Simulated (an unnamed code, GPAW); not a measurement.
# Cost against accuracy in the optics of TiSeS (model structure), part 2 of 2

How far do the settings move the optical read-outs of TiSeS (model structure)? The structure is a model built here, which may or may not match a known phase. The cell is first relaxed with the unnamed code.

GPAW 26.7.0; DFT, revPBE, plane-wave PAW (GPAW data sets), scalar-relativistic, RPA, optical limit.

So far. Step 3 (Ground state): There are states at the Fermi level within the smearing, so the occupations stay smeared and the carriers get a Drude term. Step 6 (Carrier damping, 0.01 eV): The strongest peak stays at 4.37 eV.

## Step 8: Fewer bands

The geometry of step 5 again, with the band count changed.

How many empty bands does the window need?

df.py

```python
from gpaw.response.df import DielectricFunction

df = DielectricFunction('full.gpw', frequencies={'type': 'nonlinear', 'domega0': 0.03, 'omega2': 8},
                        ecut=50,
                        eta=0.15,
                        nbands=24,
                        truncation='2D',
                        rate=0.1,
                        txt='df.txt')
for direction in ['x']:
    df.get_polarizability(xc='RPA', direction=direction, filename=f'df_{direction}.csv')
```

Launch:

```bash
OMP_NUM_THREADS=1 python df.py
```

Numbers of over 12 decimals in the logs are rounded to 6 here.

Log:

```text
Using integrator: PointIntegrator
NonLinearFrequencyDescriptor(from 0.000 to 68.379 eV, 503 points)
Nonperiodic BCs:  [False False  True]
Using integrator: PointIntegrator
NonLinearFrequencyDescriptor(from 0.000 to 68.379 eV, 503 points)
Nonperiodic BCs:  [False False  True]
Using integrator: PointIntegrator

Calculating chi0 body with:
    Ground state adapter containing:
    Number of spins: 1
    Number of kpoints: 900
    Number of irreducible kpoints: 91
    Number of completely occupied states: 10
    Number of partially occupied states: 14

[...]
Integral kind: spectral function wings

Calculating drude chi0 with:
    Number of frequency points:503
    Plasma frequency decay rate: 0.1 eV

    Ground state adapter containing:
    Number of spins: 1
    Number of kpoints: 900
    Number of irreducible kpoints: 91
    Number of completely occupied states: 10
    Number of partially occupied states: 14

Symmetries of q_c:
    Direct symmetries (Uq -> q): 6
    Indirect symmetries (TUq -> q): 6
In total 12 allowed symmetries.

91 groups of equivalent kpoints. 89.888889% reduction.

Integral kind: intraband
Plasma frequency:
[[1.15-0.j 0.  -0.j 0.  +0.j]
 [0.  -0.j 1.15-0.j 0.  +0.j]
 [0.  +0.j 0.  +0.j 0.  -0.j]]
```

Read-outs, printed or worked out from the files:

```
strongest absorbance peak : 4.405 eV
peak absorbance           : 11.20 %
```

The runs together. Table of absorbance of the free sheet by photon energy; read off at these points:

```
photon energy (eV)  base run (%)  fewer bands (%)
               1.0          5.11             5.10
               1.4          10.2             10.2
               2.0          4.27             4.32
               3.0          5.64             5.65
               4.0          10.7             10.8
               4.4          11.1             11.2
               5.0          8.69             8.89
               6.0          5.48                -
               7.0          3.70                -
               7.5          6.35                -
               8.0          5.44                -
               9.0          8.92                -
              10.0          9.86                -
              11.0          7.43                -
              12.0          6.55                -
              12.3          7.18                -
              13.0          6.00                -
              14.0          6.35                -
```

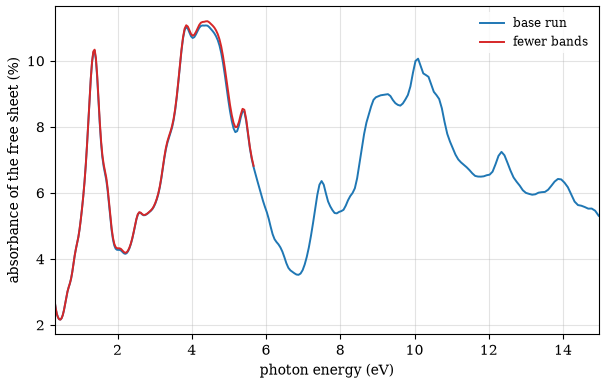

Absorbance of the free sheet against photon energy.

The strongest peak goes from 4.37 to 4.40 eV.

## Step 9: Tetrahedron sum

Tetrahedron integration interpolates energies linearly between mesh points.

df.py: that of step 8 with these lines changed.

```diff
@@ -5,4 +5,5 @@
                         eta=0.15,
-                        nbands=24,
+                        nbands=48,
                         truncation='2D',
+                        integrationmode='tetrahedron integration',
                         rate=0.1,
```

Launch:

```bash
OMP_NUM_THREADS=1 python df.py
```

Log:

```text
Using integrator: TetrahedronIntegrator
NonLinearFrequencyDescriptor(from 0.000 to 79.533 eV, 519 points)
Nonperiodic BCs:  [False False  True]
Using integrator: TetrahedronIntegrator
NonLinearFrequencyDescriptor(from 0.000 to 79.533 eV, 519 points)
Nonperiodic BCs:  [False False  True]
Using integrator: TetrahedronIntegrator

Calculating chi0 body with:
    Ground state adapter containing:
    Number of spins: 1
    Number of kpoints: 900
    Number of irreducible kpoints: 91
    Number of completely occupied states: 10
    Number of partially occupied states: 14

[...]
In total 12 allowed symmetries.

91 groups of equivalent kpoints. 89.888889% reduction.

Calculating drude chi0 with:
    Number of frequency points:519
    Plasma frequency decay rate: 0.1 eV

    Ground state adapter containing:
    Number of spins: 1
    Number of kpoints: 900
    Number of irreducible kpoints: 91
    Number of completely occupied states: 10
    Number of partially occupied states: 14

Symmetries of q_c:
    Direct symmetries (Uq -> q): 6
    Indirect symmetries (TUq -> q): 6
In total 12 allowed symmetries.

91 groups of equivalent kpoints. 89.888889% reduction.

Plasma frequency:
[[0.89-0.j 0.  +0.j 0.  +0.j]
 [0.  +0.j 0.89+0.j 0.  +0.j]
 [0.  +0.j 0.  -0.j 0.  +0.j]]
```

This step gave:

- strongest absorbance peak: 4.329 eV
- peak absorbance: 11.19 %

The tetrahedron sum gives smoother curves; where it departs from the point sum, at least one of the two isn't converged on this mesh.

The absorbance of the free sheet has structure finer than the step of the table below, so its rows give means over 0.5 eV, whole bins alone (the curve runs from 0.305 to 15.0 eV). Peaks (eV: height): base run 1.38: 10.3, 4.38: 11.1, 10.10: 10.1; tetrahedron sum 1.38: 10.3, 4.33: 11.2, 10.10: 9.95.

The runs together. The absorbance of the free sheet by photon energy; means over each step:

```
photon energy (eV)  base run (%)  tetrahedron sum (%)
               1.0          5.49                 5.30
               1.5          8.33                 8.56
               2.0          4.50                 4.65
               2.5          4.96                 4.94
               3.0          5.81                 5.87
               3.5          8.44                 8.33
               4.0          10.9                 10.7
               4.5          10.9                 11.0
               5.0          8.87                 8.84
               5.5          7.65                 7.61
               6.0          5.46                 5.53
               6.5          4.04                 4.10
               7.0          3.91                 3.87
               7.5          5.87                 5.69
               8.0          5.52                 5.44
               8.5          6.90                 6.84
               9.0          8.83                 8.80
               9.5          8.78                 8.75
              10.0          9.57                 9.52
              10.5          9.15                 9.10
              11.0          7.51                 7.49
              11.5          6.67                 6.61
              12.0          6.63                 6.60
              12.5          6.86                 6.90
              13.0          6.06                 6.17
              13.5          6.08                 5.97
              14.0          6.26                 6.19
              14.5          5.63                 5.66
```

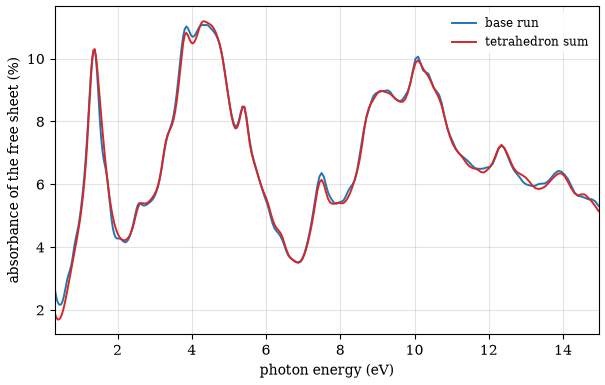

Absorbance of the free sheet, plotted against photon energy.

The strongest peak goes from 4.37 to 4.33 eV.

## Step 10: Coarser mesh, 12×12×1

A change of the response mesh tests the sum over the zone.

This step: DFT, revPBE, plane-wave PAW (GPAW data sets), scalar-relativistic, bands at fixed density (GPAW 26.7.0).

nscf.py

```python
from ase.dft.bandgap import bandgap
from gpaw import GPAW, FermiDirac

calc = GPAW('gs.gpw').fixed_density(kpts={'size': (12, 12, 1), 'gamma': True}, nbands=54, convergence={'bands': 48},
                                    occupations=FermiDirac(0.05), txt='nscf.txt')
print('gap (eV)', bandgap(calc, output=None)[0])
print('direct gap (eV)', bandgap(calc, direct=True, output=None)[0])
print('top band over the Fermi level (eV)', min(calc.get_eigenvalues(kpt=k)[47] for k in range(len(calc.get_ibz_k_points()))) - calc.get_fermi_level())
calc.write('full.gpw', mode='all')
```

Launch:

```bash
OMP_NUM_THREADS=1 python nscf.py
```

Log:

```text
Diagonalizing LCAO Hamiltonian
Converting LCAO to pw mode
convergence criteria:
- Maximum integral of absolute [eigenst]ate change: 4e-08 eV^2 / valence electron
maximum number of iterations: 150

SCF iterations
|iter     |      energy | eigst |  dens |
|iter:   1||             | +3.49 |       |
|iter:   2||             | +2.09 |       |
|iter:   3||             | +1.17 |       |
[...]
|iter:  18||             | -7.02 |       |
|iter:  19||             | -7.34 |       |
|iter:  20||             | -7.68c|       |
SCF steps: 20
  __  _  _
 | _ |_)|_||  |
 |__||  | ||/\| - 26.7.0

Versions:
  Python: 3.12.14
  ASE:    3.29.0
  Numpy:  2.5.5
  Scipy:  1.18.1
  Libxc:  7.0.0

Input parameters:
  mode=PW(ecut=500.0),
  convergence={'bands': 48},
  gpts=array([ 20,  20, 100]),
  kpts=MonkhorstPack(size=(12, 12, 1), gamma=True),
  maxiter=150,
  nbands=54,
  occupations=Occupations(name='fermi-dirac', width=0.05, fixmagmom=False),
  parallel={},
  xc=XC(name='revPBE')

--- standard output ---
gap (eV) 0.0
direct gap (eV) 0.0
top band over the Fermi level (eV) 17.259917
```

## Step 11: Dielectric function on the coarser mesh, 12×12×1

This step: DFT, revPBE, plane-wave PAW (GPAW data sets), scalar-relativistic, RPA, optical limit (GPAW 26.7.0).

df.py: that of step 9 with these lines changed.

```diff
@@ -7,3 +7,2 @@
                         truncation='2D',
-                        integrationmode='tetrahedron integration',
                         rate=0.1,
```

Launch:

```bash
OMP_NUM_THREADS=1 python df.py
```

Log:

```text
Using integrator: PointIntegrator
NonLinearFrequencyDescriptor(from 0.000 to 79.533 eV, 519 points)
Nonperiodic BCs:  [False False  True]
Using integrator: PointIntegrator
NonLinearFrequencyDescriptor(from 0.000 to 79.533 eV, 519 points)
Nonperiodic BCs:  [False False  True]
Using integrator: PointIntegrator

Calculating chi0 body with:
    Ground state adapter containing:
    Number of spins: 1
    Number of kpoints: 144
    Number of irreducible kpoints: 19
    Number of completely occupied states: 10
    Number of partially occupied states: 14

[...]
Integral kind: spectral function wings

Calculating drude chi0 with:
    Number of frequency points:519
    Plasma frequency decay rate: 0.1 eV

    Ground state adapter containing:
    Number of spins: 1
    Number of kpoints: 144
    Number of irreducible kpoints: 19
    Number of completely occupied states: 10
    Number of partially occupied states: 14

Symmetries of q_c:
    Direct symmetries (Uq -> q): 6
    Indirect symmetries (TUq -> q): 6
In total 12 allowed symmetries.

19 groups of equivalent kpoints. 86.805556% reduction.

Integral kind: intraband
Plasma frequency:
[[0.39+0.j 0.  +0.j 0.  +0.j]
 [0.  +0.j 0.39+0.j 0.  +0.j]
 [0.  +0.j 0.  +0.j 0.  -0.j]]
```

The sum runs over mesh points 0.17 Å⁻¹ apart with no interpolation, so peaks are partly noise of the mesh, and the Drude plasma energy, a sum over the Fermi surface, isn't converged.

The absorbance of the free sheet has structure finer than the step of the table below, so its rows give means over 1 eV, whole bins alone (the curve runs from 0.305 to 15.0 eV). Peaks (eV: height): base run 1.4: 10.3, 4.4: 11.1, 10.1: 10.1; dielectric function on the coarser mesh, 12×12×1 1.3: 10.8, 4.1: 11.4, 9.3: 9.69.

The runs together. Table of absorbance of the free sheet by photon energy; means over each step:

```
photon energy (eV)  base run (%)  dielectric function on the coarser mesh, 12×12×1 (%)
                 1          5.88                                                  5.96
                 2          5.14                                                  4.93
                 3          6.14                                                  6.08
                 4          10.5                                                  10.5
                 5          9.19                                                  9.21
                 6          5.58                                                  5.57
                 7          4.34                                                  4.25
                 8          5.79                                                  5.88
                 9          8.54                                                  8.53
                10          9.32                                                  9.23
                11          7.67                                                  7.69
                12          6.74                                                  6.82
                13          6.18                                                  6.14
                14          6.09                                                  6.12
```

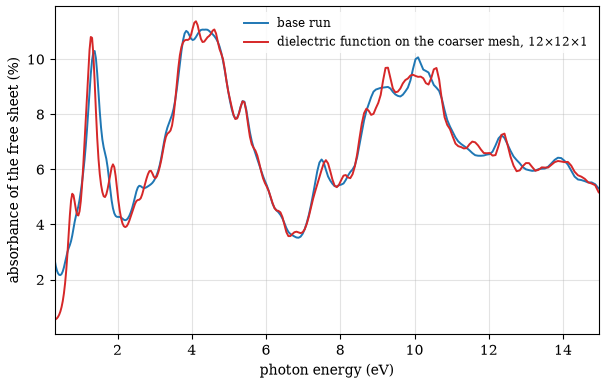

Absorbance of the free sheet against photon energy.

## Step 12: Summary of results

| Quantity | Value |
| --- | --- |
| strongest absorbance peak | 4.37 eV |
| peak absorbance | 11.1 % |

In the base run the highest peak of the absorbance, the carriers’ rise at the lowest energies apart, is 11.1 % of normally incident light, at 4.37 eV (E ∥ x, up to 15 eV). The carriers' damping of 0.1 eV is typed, not computed; it shapes the response at the lowest energies. The run has no spin polarisation; magnetic order or correlation, untested here, could change the spectrum. The sum runs over mesh points, so small or evenly spaced maxima can still be ripples of the mesh. GPAW gives the polarisability directly, with the Coulomb interaction cut off across the sheet. In this version of GPAW the matrix elements of the optical limit are incomplete, which can lower ε − 1 by up to a tenth where first-row anions or d states rule, and shift it by more in d metals. GPAW's carrier term has the form −ωp²/(ω + i·rate)², which damps like twice the rate and fails at low energy, so the curves leave the lowest energies out.

[Machine, clock and banner lines and Python warnings are left out of the logs.]

[Logs are printed without paths, hosts, clocks, repeated set-up lines and the standing remarks that a program may print on its own settings, such as how far it seeks lower states.]

[Hosts, paths, dates, database ids (printed as entryN), source tags and the programs' standing remarks are cut or masked in the printed files.]
